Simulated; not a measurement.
# Ir on the W site in Na₂WO₄: how the atoms around it move

Ir on the W site in Na₂WO₄, a crystal with space group Fd3̄m: neutral, in a supercell of 56 atoms whose total spin moment was set to 1 μB. The atoms were relaxed with PBEsol.

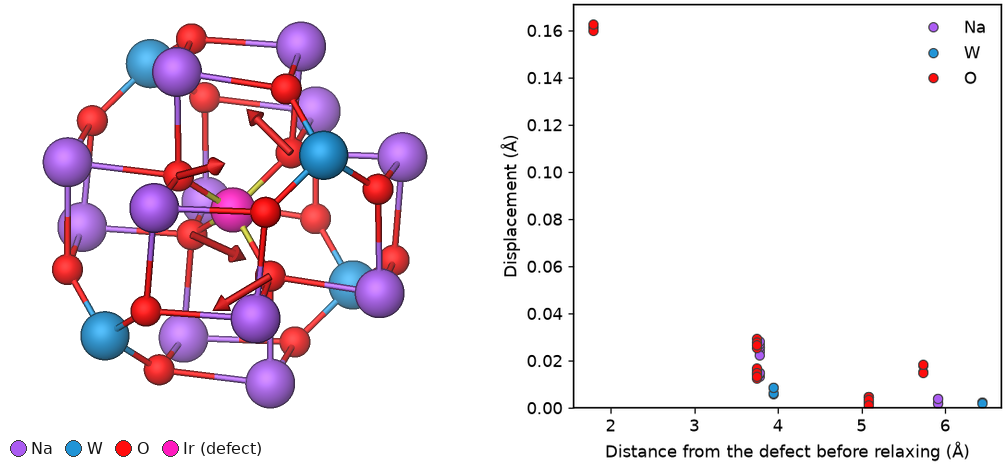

Left: the surroundings of the defect before relaxing, with arrows 9 times as long as the displacements. Right: how far each other atom moves.

The nearest neighbours of the Ir atom are four O. Their distance from it grows from 1.79 to 1.81 Å on average. Most of their motion is sideways. The largest displacement of another atom is 0.16 Å; beyond 4.6 Å, half the shortest distance between a defect and its periodic image, no atom moves by more than 0.02 Å.

Cost of the run (relaxation of atoms, PBEsol, spin-polarised, Na16IrW7O32, 56 atoms, k-mesh 1×1×1, cutoff 420 eV): 4.3 min of wall time on 4 threads of Arm Neoverse V1, shared host.
